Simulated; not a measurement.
CH2F2Si: geometry relaxation

The run: geometry relaxation of CH2F2Si. Method and program: RKS PBE0-D4/def2-TZVP.

Figures and captions count atoms from 1; the log counts them from 0 in places.

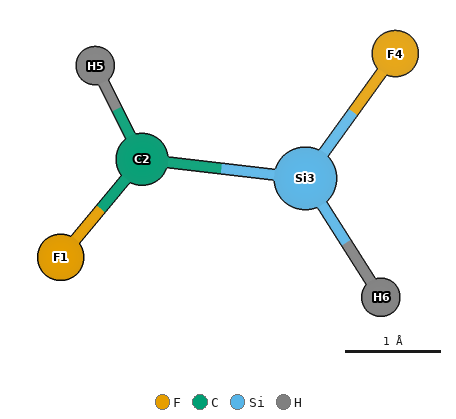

Figure 1. The starting structure (ball-and-stick view, seen at a tilt; atoms are numbered from 1 in the order of the input).

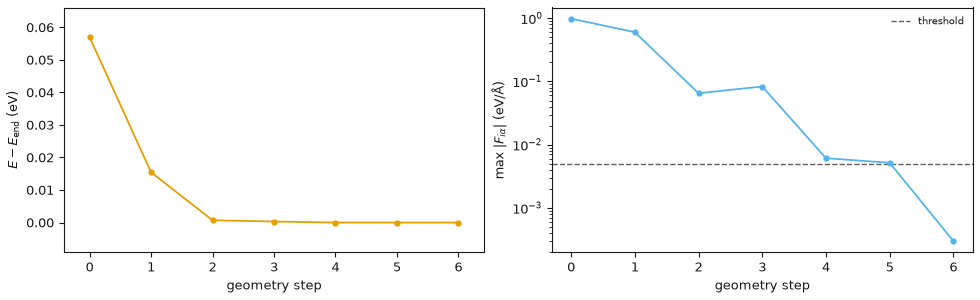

Figure 2. Progress of the relaxation, step by step (the first geometry is step 0 here and step 1 in the log).

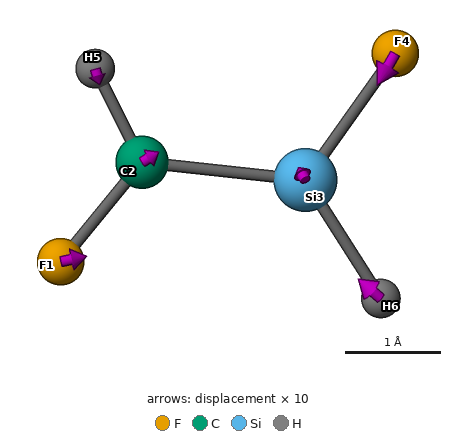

Figure 3. The starting structure with the displacements as pink arrows, magnified 10 times (ball-and-stick view, seen on its broad side). The two geometries are laid on each other by the best rigid fit. F4 moves most after the best rigid fit: 0.040 Å. By element the largest moves are F 0.040 Å, H 0.033 Å, C 0.022 Å, Si 0.019 Å. Among the contacts that change: Si3–F4 1.635 → 1.588 Å, C2–Si3 1.732 → 1.707 Å, C2–H5 1.105 → 1.085 Å, Si3–H6 1.484 → 1.467 Å. After 6 geometry steps the energy has fallen by 0.057 eV. Largest force component: 0.99 eV/Å at the start, 0.0003 eV/Å at the end. (Atoms are counted from 1 in the order of the input.)

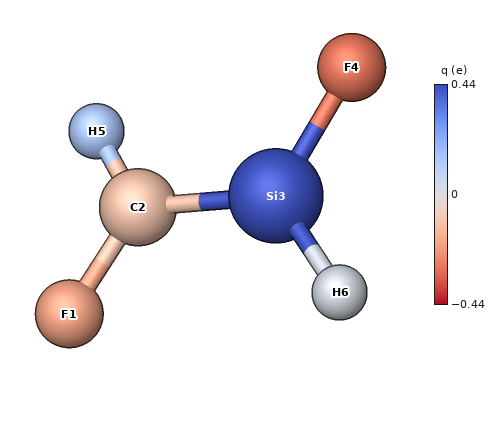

Figure 4. Mulliken charges, as the colour of each atom (ball-and-stick view, seen at a tilt; atoms are numbered from 1 in the order of the input). By element: F −0.29 to −0.19, C −0.11, Si +0.42 and H +0.03 to +0.13 e.

The input and output of the run follow.

Input file
```yaml
crystal:
  periodic: [false, false, false]
  atoms:
    - {symbol: F, position_ang: [1.452823, -0.408742, -0.941439]}
    - {symbol: C, position_ang: [0.496540, -0.799064, -0.068235]}
    - {symbol: Si, position_ang: [-0.776129, 0.246318, 0.469229]}
    - {symbol: F, position_ang: [-1.886725, -0.327285, 1.522417]}
    - {symbol: H, position_ang: [0.608514, -1.839674, 0.286844]}
    - {symbol: H, position_ang: [-1.057393, 1.648398, 0.072680]}
basis:
  gaussian: {orbitals: def2-TZVP}
hamiltonian: {xc: pbe0, dispersion: d4}
relax: {f_tol: 0.005, max_steps: 200}
```

Command:
```bash
dft run in.yaml --threads 2 --pin off --events-out ev --progress --plain --max-ram 4352MiB
```

Log
```
Functional definition: PBE0
  name "PBE0"
  cite "Adamo & Barone, J. Chem. Phys. 110, 6158 (1999) doi:10.1063/1.478522"
  cite "Perdew, Burke & Ernzerhof, Phys. Rev. Lett. 77, 3865 (1996) doi:10.1103/PhysRevLett.77.3865"
  parent pbe
  parameter a = 0.25
  parameter kappa = 0.804
  parameter beta = 0.06672455060314922
  exchange = (1 - a)*pbe_x(kappa = kappa, mu = beta*pi^2/3) + a*exact_x
  correlation = pbe_c(beta = beta)
848 factors; their error is unknown
mean field evaluation 1: about -14368.1973 eV, gradient 4.9e1 eV
mean field evaluation 2: about -14358.1441 eV, gradient 7.7e1 eV
mean field evaluation 4: about -14373.2407 eV, gradient 6.7e0 eV
mean field evaluation 8: about -14373.3208 eV, gradient 1.5e-1 eV
mean field evaluation 16: about -14373.3751 eV, gradient 7.7e-5 eV
mean field -14373.37508858 eV, -528.2117918818 hartree, gradient 7.7e-5 eV, S^2 0.000000; 0 other end points of the search recorded, 0 dependent functions left out
the calculation of the forces begins
reference -14373.37511413 eV, -528.2117928208 hartree; 20, 20 occupied and 122, 122 virtual orbitals, 848 factors
relax step   1: F+E_penalty+E_count = -14373.45474478 eV  Δ(F+E_penalty+E_count) = +0.000e0 eV  max|allowed force component| = 9.857e-1 eV/Å  Δτ_max = 0.0000 Å  (27 SCF iters, accepted)
these checks for a lower state are left out or cut short: starts, cluster_reference, orbital_swaps, neighbouring_geometries, increment
848 factors; their error is unknown
mean field -14373.41636019 eV, -528.2133085854 hartree, gradient 1.4e-5 eV, S^2 0.000000; 0 other end points of the search recorded, 0 dependent functions left out
the calculation of the forces begins
reference -14373.41638565 eV, -528.2133095209 hartree; 20, 20 occupied and 122, 122 virtual orbitals, 848 factors
relax step   2: F+E_penalty+E_count = -14373.49628731 eV  Δ(F+E_penalty+E_count) = -4.154e-2 eV  max|allowed force component| = 6.013e-1 eV/Å  Δτ_max = 0.0221 Å  (32 SCF iters, accepted)
these checks for a lower state are left out or cut short: starts, cluster_reference, orbital_swaps, neighbouring_geometries, increment
848 factors; their error is unknown
mean field -14373.43087251 eV, -528.2138419034 hartree, gradient 1.5e-5 eV, S^2 0.000000; 0 other end points of the search recorded, 0 dependent functions left out
the calculation of the forces begins
reference -14373.43089792 eV, -528.2138428373 hartree; 20, 20 occupied and 122, 122 virtual orbitals, 848 factors
relax step   3: F+E_penalty+E_count = -14373.51103164 eV  Δ(F+E_penalty+E_count) = -1.474e-2 eV  max|allowed force component| = 6.517e-2 eV/Å  Δτ_max = 0.0251 Å  (32 SCF iters, accepted)
these checks for a lower state are left out or cut short: starts, cluster_reference, orbital_swaps, neighbouring_geometries, increment
848 factors; their error is unknown
mean field evaluation 32: about -14373.3748 eV, gradient 1.2e0 eV
mean field -14373.43129636 eV, -528.2138574795 hartree, gradient 1.4e-5 eV, S^2 0.000000; 0 other end points of the search recorded, 0 dependent functions left out
the calculation of the forces begins
reference -14373.43132174 eV, -528.2138584122 hartree; 20, 20 occupied and 122, 122 virtual orbitals, 848 factors
relax step   4: F+E_penalty+E_count = -14373.51140965 eV  Δ(F+E_penalty+E_count) = -3.780e-4 eV  max|allowed force component| = 8.316e-2 eV/Å  Δτ_max = 0.0141 Å  (33 SCF iters, accepted)
these checks for a lower state are left out or cut short: starts, cluster_reference, orbital_swaps, neighbouring_geometries, increment
848 factors; their error is unknown
mean field -14373.43159110 eV, -528.2138683110 hartree, gradient 1.4e-5 eV, S^2 0.000000; 0 other end points of the search recorded, 0 dependent functions left out
the calculation of the forces begins
reference -14373.43161649 eV, -528.2138692443 hartree; 20, 20 occupied and 122, 122 virtual orbitals, 848 factors
relax step   5: F+E_penalty+E_count = -14373.51172583 eV  Δ(F+E_penalty+E_count) = -3.162e-4 eV  max|allowed force component| = 6.117e-3 eV/Å  Δτ_max = 0.0080 Å  (33 SCF iters, accepted)
these checks for a lower state are left out or cut short: starts, cluster_reference, orbital_swaps, neighbouring_geometries, increment
848 factors; their error is unknown
mean field -14373.43159260 eV, -528.2138683661 hartree, gradient 1.4e-5 eV, S^2 0.000000; 0 other end points of the search recorded, 0 dependent functions left out
the calculation of the forces begins
reference -14373.43161799 eV, -528.2138692994 hartree; 20, 20 occupied and 122, 122 virtual orbitals, 848 factors
relax step   6: F+E_penalty+E_count = -14373.51172947 eV  Δ(F+E_penalty+E_count) = -3.635e-6 eV  max|allowed force component| = 5.176e-3 eV/Å  Δτ_max = 0.0015 Å  (35 SCF iters, accepted)
these checks for a lower state are left out or cut short: starts, cluster_reference, orbital_swaps, neighbouring_geometries, increment
848 factors; their error is unknown
mean field -14373.43159440 eV, -528.2138684323 hartree, gradient 1.4e-5 eV, S^2 0.000000; 0 other end points of the search recorded, 0 dependent functions left out
the calculation of the forces begins
reference -14373.43161979 eV, -528.2138693655 hartree; 20, 20 occupied and 122, 122 virtual orbitals, 848 factors
relax step   7: F+E_penalty+E_count = -14373.51173095 eV  Δ(F+E_penalty+E_count) = -1.486e-6 eV  max|allowed force component| = 2.987e-4 eV/Å  Δτ_max = 0.0004 Å  (35 SCF iters, accepted)
848 factors; their error is unknown
mean field evaluation 64: about -14373.4316 eV, gradient 2.8e-3 eV
mean field -14373.43159440 eV, -528.2138684323 hartree, gradient 1.4e-5 eV, S^2 0.000000; 1 other end points of the search recorded, 0 dependent functions left out
the calculation of the forces begins
reference -14373.43161979 eV, -528.2138693655 hartree; 20, 20 occupied and 122, 122 virtual orbitals, 848 factors
Total energy: -14373.51175635 eV, -528.2168143296 hartree
Atom 0 at     1.428434    -0.398911    -0.928558 Å, force     0.000037     0.000011    -0.000011 eV/Å
Atom 1 at     0.481475    -0.797474    -0.052272 Å, force    -0.000197     0.000299    -0.000053 eV/Å
Atom 2 at    -0.780900     0.228390     0.465110 Å, force     0.000233    -0.000058    -0.000137 eV/Å
Atom 3 at    -1.860263    -0.309339     1.498787 Å, force    -0.000040     0.000085    -0.000006 eV/Å
Atom 4 at     0.610121    -1.822552     0.279662 Å, force     0.000033    -0.000216     0.000101 eV/Å
Atom 5 at    -1.041236     1.619836     0.078766 Å, force    -0.000067    -0.000120     0.000106 eV/Å
Dipole moment:    -0.176538     0.139305     0.074085 e Å
```

Trajectory as extended XYZ (Å, eV, eV/Å), 7 frames, from step=1 to step=7
```
6
Properties=species:S:1:pos:R:3:forces:R:3 step=1 energy=-14373.45474
F     1.4528   -0.4087   -0.9414   -0.2059  -0.0937   0.1944
C     0.4965   -0.7991   -0.0682   -0.4398  -0.0616   0.3693
Si   -0.7761    0.2463    0.4692   -0.3740  -0.6746   0.5206
F    -1.8867   -0.3273    1.5224    0.9857   0.5128  -0.9330
H     0.6085   -1.8397    0.2868   -0.0042   0.6227  -0.2589
H    -1.0574    1.6484    0.0727    0.0381  -0.3055   0.1077
6
Properties=species:S:1:pos:R:3:forces:R:3 step=2 energy=-14373.49629
F     1.4425   -0.4086   -0.9325   -0.0219  -0.0248   0.0198
C     0.4879   -0.7980   -0.0631   -0.2493   0.0690   0.1825
Si   -0.7728    0.2415    0.4653   -0.3563  -0.4587   0.4358
F    -1.8697   -0.3222    1.5092    0.6013   0.3189  -0.5757
H     0.6037   -1.8250    0.2847    0.0119   0.1654  -0.0848
H    -1.0539    1.6323    0.0779    0.0142  -0.0698   0.0224
6
Properties=species:S:1:pos:R:3:forces:R:3 step=3 energy=-14373.51103
F     1.4312   -0.4080   -0.9306    0.0601   0.0187  -0.0240
C     0.4854   -0.7938   -0.0506   -0.0652  -0.0068  -0.0096
Si   -0.7739    0.2353    0.4672    0.0119  -0.0167  -0.0288
F    -1.8528   -0.3161    1.4916   -0.0461  -0.0094   0.0567
H     0.6004   -1.8203    0.2822    0.0206  -0.0008   0.0115
H    -1.0527    1.6228    0.0817    0.0187   0.0150  -0.0059
6
Properties=species:S:1:pos:R:3:forces:R:3 step=4 energy=-14373.51141
F     1.4365   -0.4014   -0.9257   -0.0832  -0.0015   0.0478
C     0.4809   -0.7953   -0.0536    0.0756  -0.0149  -0.0440
Si   -0.7818    0.2287    0.4651    0.0139   0.0180  -0.0124
F    -1.8571   -0.3089    1.5029   -0.0029  -0.0072  -0.0075
H     0.6049   -1.8218    0.2757   -0.0023  -0.0027   0.0122
H    -1.0458    1.6186    0.0771   -0.0011   0.0083   0.0040
6
Properties=species:S:1:pos:R:3:forces:R:3 step=5 energy=-14373.51173
F     1.4293   -0.3994   -0.9286    0.0002   0.0004  -0.0011
C     0.4818   -0.7971   -0.0526   -0.0061  -0.0009   0.0049
Si   -0.7809    0.2283    0.4649    0.0011   0.0061  -0.0027
F    -1.8598   -0.3094    1.4990    0.0003  -0.0021  -0.0001
H     0.6091   -1.8221    0.2798    0.0042  -0.0030  -0.0012
H    -1.0419    1.6198    0.0790    0.0004  -0.0004   0.0002
6
Properties=species:S:1:pos:R:3:forces:R:3 step=6 energy=-14373.51173
F     1.4283   -0.3989   -0.9284   -0.0002   0.0009  -0.0002
C     0.4813   -0.7976   -0.0521    0.0011   0.0006  -0.0013
Si   -0.7810    0.2285    0.4651    0.0031  -0.0052  -0.0001
F    -1.8602   -0.3094    1.4988   -0.0012   0.0012   0.0003
H     0.6104   -1.8227    0.2795   -0.0024   0.0019   0.0011
H    -1.0411    1.6199    0.0786   -0.0005   0.0006   0.0001
6
Properties=species:S:1:pos:R:3:forces:R:3 step=7 energy=-14373.51173
F     1.4284   -0.3989   -0.9286    0.0000   0.0000   0.0000
C     0.4815   -0.7975   -0.0523   -0.0002   0.0003  -0.0001
Si   -0.7809    0.2284    0.4651    0.0002  -0.0001  -0.0001
F    -1.8603   -0.3093    1.4988    0.0000   0.0001   0.0000
H     0.6101   -1.8226    0.2797    0.0000  -0.0002   0.0001
H    -1.0412    1.6198    0.0788   -0.0001  -0.0001   0.0001
```

Summary

```csv
quantity,value
outcome,converged
total energy,−14373.5118 eV
mean-field energy,−14373.4316 eV
dispersion energy,−0.0801 eV
SCF solution under orbital rotations,stable
largest force (length of the vector) at the end,under 0.001 eV/Å
dipole moment,1.14 D
hardware,"2 threads of Arm Neoverse V1, 95 GiB of memory available, shared host"
wall time,22 s (CPU time 39 s)
peak memory,0.23 GiB
```
